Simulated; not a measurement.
# Charge state +1 of Hf_Al in AlN (F-43m), part 2 of 3

Aim: the structure, spin and electronic states of Hf_Al in AlN (F-43m) with charge +1. The model is a cell of 54 host atoms with 1 Al taken out and 1 Hf put in.

Plane-wave PAW DFT, r2SCAN and PBEsol; relaxation and single points of a defect supercell at fixed charge in a uniform background.

So far: The starting structure; Relaxation, r2SCAN.

### Step 3. Single point on the relaxed structure

Level of this step: plane-wave PAW DFT, r2SCAN; single point of a charged defect supercell on the structure relaxed with r2SCAN.

The relaxed structure is kept and the sampling changed to a 2×2×2 shifted mesh. This run also reports how far each state near the gap is spread.

The sampling is now a 2×2×2 shifted mesh.

qp1.point/input.yaml reads:

```yaml
crystal:
  checkpoint: "../qp1.relax.run"
  host: checkpoint
total_charge: 1
basis:
  ecutwfc: 500
  xc_grid: 2
hamiltonian:
  xc: r2scan
kpoints:
  mp_grid: { grid: [2, 2, 2], shift: [0.5, 0.5, 0.5] }
scf:
  occupations: { method: fermi_dirac, width: 0.01 }
  max_iter: 100
output:
  forces: true
  eigenvalues: true
  charged_corrections:
    epsilon: 4.64
    static_epsilon: 8.52
    defect_position: [0.333333, 0.666667, 0.666667]
  eigenstates: { localisation: true }
  populations: true
  band_densities: [{ bands: [v1, v1] }, { bands: [c1, c1] }]
  write_density: true
  write_potential: true
  volumetric_format: npy
  elf: true
checkpoint:
  read: "../qp1.relax.run"
  write: "../qp1.point.run"
  compress: false
  write_wavefunctions: false
  write_every: 100000
```

Started as:

```console
> dft run input.yaml --threads 4 --pin off --max-ram 7536MiB --backend cpu --events-out ev --progress --plain --runs-dir out
```

Numbers of over 12 decimals in the logs are rounded to 6 here.

Output:

```text
[...]
crystal.checkpoint: the structure is that of <dir>, a `relax` run, at its step 6: its result, under r2scan at a charge of 1 e; 54 atoms read, 0 with a starting moment; crystal.structure_sha256 for this input is
[...]
Crystal: 54 atoms, lattice volume = 563.217 Å³
Basis set: ecut = 500 eV, 14331 PW (Γ), exchange–correlation on 144×144×144 points (8 copies of the dense FFT grid, shifted against one another)
Bands: 173, of which v1, the nominal top of the filled ones, is band 119 counted from 1 (118 counted from 0)
Symmetry: 1 space group operations
[...]
k-points: 4 of 8 (time reversal used)
[...]
SCF iter   7: F=-40269.488082 eV  HF=-40269.488082 eV  |F-HF|=2.27e-8  |Δ(HF+E_count)|=   1.14e-7  Δρ=4.62e-6  dr2=7.84e-8  dr2_τ=1.10e-8  ethr=4.20e-11  ⟨swp⟩=15.0  Hψ=5255  notcnv=0
SCF 1 converged in 7 iterations: F = -40269.488082 eV  dr2 = 7.84e-8
[...]
SCF converged after 7 iterations
Free energy (F): -40269.488082 eV
[...]
Internal energy: -40269.488082 eV  (E = F + TS)
E sigma→0 (E₀):  -40269.488082 eV
Fermi energy:    9.329309 eV
[...]
--- Forces (eV/Å), atoms counted from 1 ---
  atom   1  Al     0.04085357     0.04535089     0.04407459
  atom   2  N     -0.04290229    -0.04116825    -0.04131540
  [... 15 atoms left out ...]
  atom  18  N     -0.08861299    -0.06273630    -0.06394957
  [... 2 atoms left out ...]
  atom  21  Al     0.00793786     0.02686751     0.03903434
  [... 1 atom left out ...]
  atom  23  Al     0.04917975     0.02401272     0.04752284
  [... 6 atoms left out ...]
  atom  30  N     -0.06496564    -0.08419423    -0.06698398
  atom  31  Al     0.05073027     0.05008131     0.02211022
  [... 2 atoms left out ...]
  atom  34  N     -0.06886972    -0.06923442    -0.08119172
  atom  35  Hf     0.15460950     0.15096339     0.14766684
  atom  36  N     -0.05896121    -0.05867201    -0.05776471
  [... 14 atoms left out ...]
  atom  51  Al     0.02838270     0.00503643     0.03815022
  [... 1 atom left out ...]
  atom  53  Al     0.02374991     0.04761678     0.04642153
  [... 1 atom left out ...]
  max |Σ_I F_I| component: 4.31e-2 eV/Å
--- Charged-cell corrections in eV (Makov–Payne, q = +1.000 e, ε = 4.640 of the electrons, 8.520 with the ions) ---
[...]
E_corr1          = +0.542689  (monopole, q²α_M/2εL)
  F Makov-Payne    = n/a  (the rows are of the electrons' constant alone; dft place-levels tells what screens the charge)
[...]
--- Band table (eV) ---
[...]
[... further k-points left out ...]
--- Löwdin populations: 54 sites ---
  site symbol       q [e]
     0     Al      1.8625
     1      N      6.0522
  [... 15 atoms left out ...]
    17      N      5.9339
  [... 2 atoms left out ...]
    20     Al      1.8689
  [... 1 atom left out ...]
    22     Al      1.8681
  [... 6 atoms left out ...]
    29      N      5.9338
    30     Al      1.8681
  [... 2 atoms left out ...]
    33      N      5.9337
    34     Hf     24.7729
    35      N      5.9352
  [... 14 atoms left out ...]
    50     Al      1.8689
  [... 1 atom left out ...]
    52     Al      1.8681
  [... 1 atom left out ...]
  spilling = 0.007459 (of n_electrons = 238.000000)
--- Band densities, each state counted as filled ---
  window                                       electrons  max residual (eV)  cut levels
  bands: [v1, v1]                               2.000000            5.9e-10           1
  bands: [c1, c1]                               2.000000             3.0e-4           0
```

Wall time 50 s (4 threads of Arm Neoverse V1, shared host); peak memory 2.7 GiB; 3.1 min of CPU time.

The column dr2 measures how far the density is from self-consistency, as an energy; F and HF (Harris–Foulkes) agree once it is small.

Under r2SCAN at a 2×2×2 shifted mesh the largest force component on this structure is 0.15 eV/Å, so it isn't at rest in these settings.

From eigenstates.tsv, first k-point; energies on the run's zero. The participation number counts the atoms that a state is spread over, of 54; bands count from 0.

```csv
spin,band,energy (eV),occupation,participation,largest share on,share
both,113,6.901,2.00,26.6,N20,0.08
both,114,6.910,2.00,29.1,N52,0.05
both,115,7.008,2.00,33.2,N32,0.05
both,116,7.008,2.00,33.2,N54,0.05
both,117,7.225,2.00,27.4,N40,0.06
both,118,7.225,2.00,27.5,N2,0.06
both,119,12.075,0.00,24.3,Hf35,0.15
both,120,12.145,0.00,22.9,Hf35,0.16
both,121,12.145,0.00,22.9,Hf35,0.16
both,122,12.560,0.00,52.3,Hf35,0.03
both,123,12.722,0.00,8.1,Hf35,0.33
```

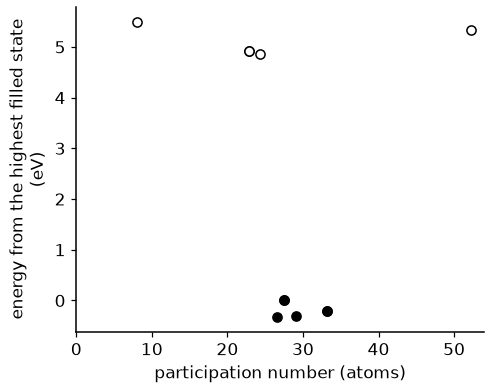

States next to the filling edge at the first k-point: energy against spread. Filled marks are occupied, open marks empty.

Under r2SCAN at the first k-point of a 2×2×2 shifted mesh, the highest filled state is spread over 27 of 54 atoms, and the lowest empty one, 4.85 eV above it, is spread over 24 of 54 atoms.

Valence electrons by atom (Löwdin), nearest atoms first, with the excess over far atoms of the same element, which can also hold differences between inequivalent host sites (the log counts sites from 0):

```
atom  distance from the centre (Å)  electrons  excess
Hf35                          0.02     24.773       -
 N36                          2.00      5.935  -0.122
 N34                          2.01      5.934  -0.123
 N30                          2.02      5.934  -0.123
 N18                          2.02      5.934  -0.123
Al23                          3.13      1.868   0.008
Al53                          3.13      1.868   0.008
Al31                          3.13      1.868   0.008
```

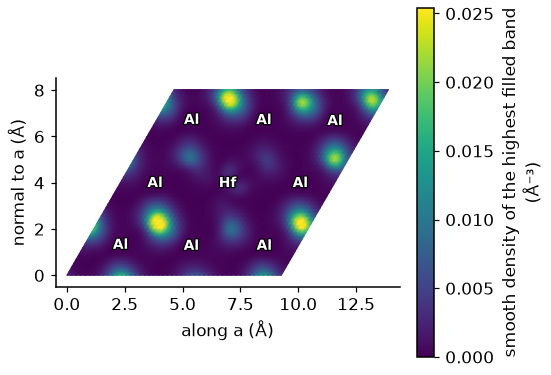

Smooth density of the highest filled band in the ac plane at fractional y = 0.667, through the centre, with atoms of Al and Hf within 0.45 Å of it.

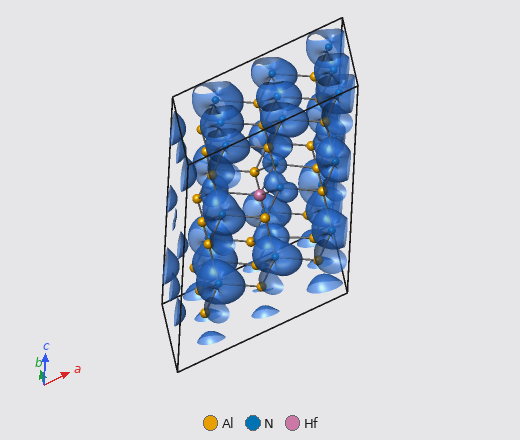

Surface of smooth density of the highest filled band = 0.007 Å⁻³, which holds about 70 % of the integral of its size.

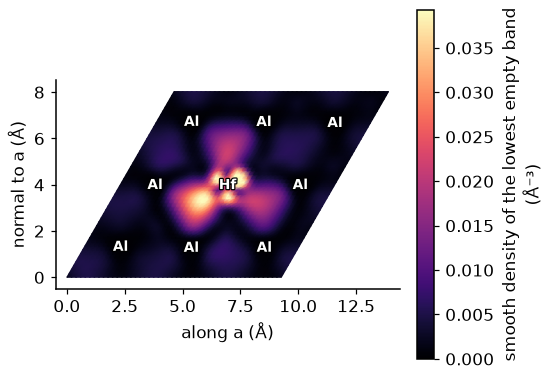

Smooth density of the lowest empty band in the ac plane at fractional y = 0.667, through the centre, with atoms of Al and Hf within 0.45 Å of it.

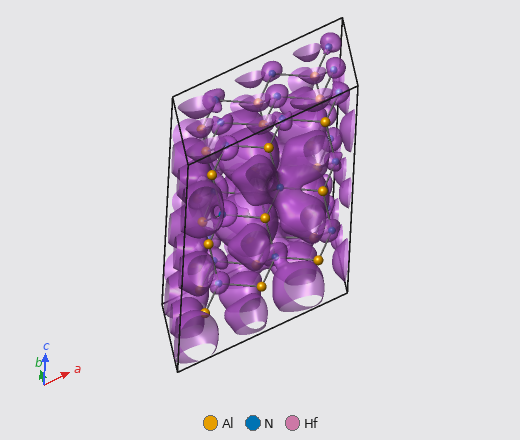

Surface of smooth density of the lowest empty band = 0.0036 Å⁻³, which holds about 70 % of the integral of its size.

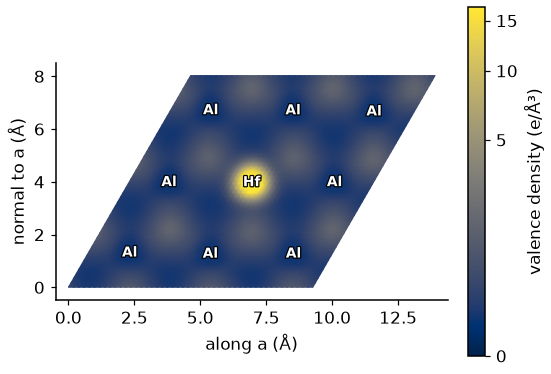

Valence density in the ac plane at fractional y = 0.667, through the centre, with atoms of Al and Hf within 0.45 Å of it. It is the smooth field of the valence electrons, not physical close to the nuclei. The colour scale is stretched toward low values.

### Step 4. Single point on the relaxed structure, PBEsol

PBEsol on the same structure is run to see how far the result rests on the functional, though not on the errors that semilocal functionals share. This run also reports how far each state near the gap is spread.

qp1.pbesol/input.yaml, as its differences from qp1.point/input.yaml of step 3:

```diff
@@ -5,6 +5,6 @@
 basis:
-  ecutwfc: 500
+  ecutwfc: 420
   xc_grid: 2
 hamiltonian:
-  xc: r2scan
+  xc: pbesol
 kpoints:
@@ -27,6 +27,4 @@
   volumetric_format: npy
-  elf: true
 checkpoint:
-  read: "../qp1.relax.run"
-  write: "../qp1.point.run"
+  write: "../qp1.pbesol.run"
   compress: false
```

Output:

```text
[...]
Crystal: 54 atoms, lattice volume = 563.217 Å³
Basis set: ecut = 420 eV, 10969 PW (Γ), exchange–correlation on 128×128×128 points (8 copies of the dense FFT grid, shifted against one another)
Bands: 173, of which v1, the nominal top of the filled ones, is band 119 counted from 1 (118 counted from 0)
Symmetry: 1 space group operations
[...]
k-points: 4 of 8 (time reversal used)
[...]
SCF iter   1: F=—  HF=-39542.396848 eV  |F-HF|=—  |Δ(HF+E_count)|=         —  Δρ=9.23e-3  dr2=8.52e-1  ethr=1.77e-3  ⟨swp⟩=6.0  Hψ=3084  notcnv=0  defer=100
[...]
SCF iter   9: F=-39542.167816 eV  HF=-39542.167816 eV  |F-HF|=5.22e-8  |Δ(HF+E_count)|=   2.61e-8  Δρ=3.46e-6  dr2=6.52e-8  ethr=4.20e-11  ⟨swp⟩=20.2  Hψ=5631  notcnv=0
SCF 1 converged in 9 iterations: F = -39542.167816 eV  dr2 = 6.52e-8
[...]
SCF converged after 9 iterations
Free energy (F): -39542.167816 eV
[...]
max |Σ_I F_I| component: 1.77e-5 eV/Å
[...]
E_corr1          = +0.542689  (monopole, q²α_M/2εL)
[...]
--- Band table (eV) ---
[...]
[... further k-points left out ...]
--- Löwdin populations: 54 sites ---
  site symbol       q [e]
     0     Al      1.9365
     1      N      5.9830
  [... 15 atoms left out ...]
    17      N      5.8635
  [... 2 atoms left out ...]
    20     Al      1.9423
  [... 1 atom left out ...]
    22     Al      1.9415
  [... 6 atoms left out ...]
    29      N      5.8634
    30     Al      1.9415
  [... 2 atoms left out ...]
    33      N      5.8633
    34     Hf     24.8732
    35      N      5.8648
  [... 14 atoms left out ...]
    50     Al      1.9423
  [... 1 atom left out ...]
    52     Al      1.9415
  [... 1 atom left out ...]
  spilling = 0.006868 (of n_electrons = 238.000000)
--- Band densities, each state counted as filled ---
  window                                       electrons  max residual (eV)  cut levels
  bands: [v1, v1]                               2.000000             3.3e-9           1
  bands: [c1, c1]                               2.000000             1.7e-4           0
[key lines of the parts left out:]
Fermi energy:    9.145461 eV
```

Wall time 32 s (4 threads); peak memory 2 GiB.

Under PBEsol at a 2×2×2 shifted mesh the largest force component on this structure is 0.15 eV/Å, so it isn't at rest in these settings.

Under PBEsol at the first k-point of a 2×2×2 shifted mesh, the highest filled state is spread over 27 of 54 atoms, and the lowest empty one, 4.17 eV above it, is spread over 29 of 54 atoms.

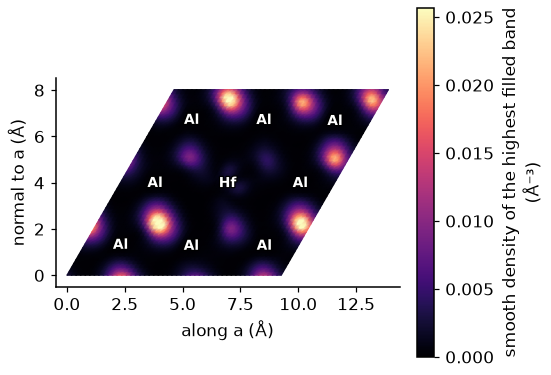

Smooth density of the highest filled band in the ac plane at fractional y = 0.667, through the centre, with atoms of Al and Hf within 0.45 Å of it.

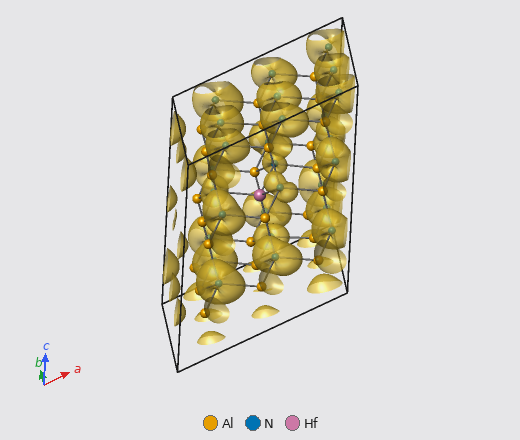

Surface of smooth density of the highest filled band = 0.007 Å⁻³, which holds about 70 % of the integral of its size.

(Part 2 of 3 ends here.)

[Logs are printed without paths, hosts, clocks, repeated set-up lines and the standing remarks that a program may print on its own settings, such as how far it seeks lower states.]

[Hosts, paths, dates, database ids (printed as entryN), source tags and the programs' standing remarks are cut or masked in the printed files.]

[A defect's name tells the site on which it was built; relaxed atoms can leave that site.]

[For some hosts the program warned that the k-mesh of the response run may be too coarse for force constants and the static dielectric constant; such warnings are not shown here.]
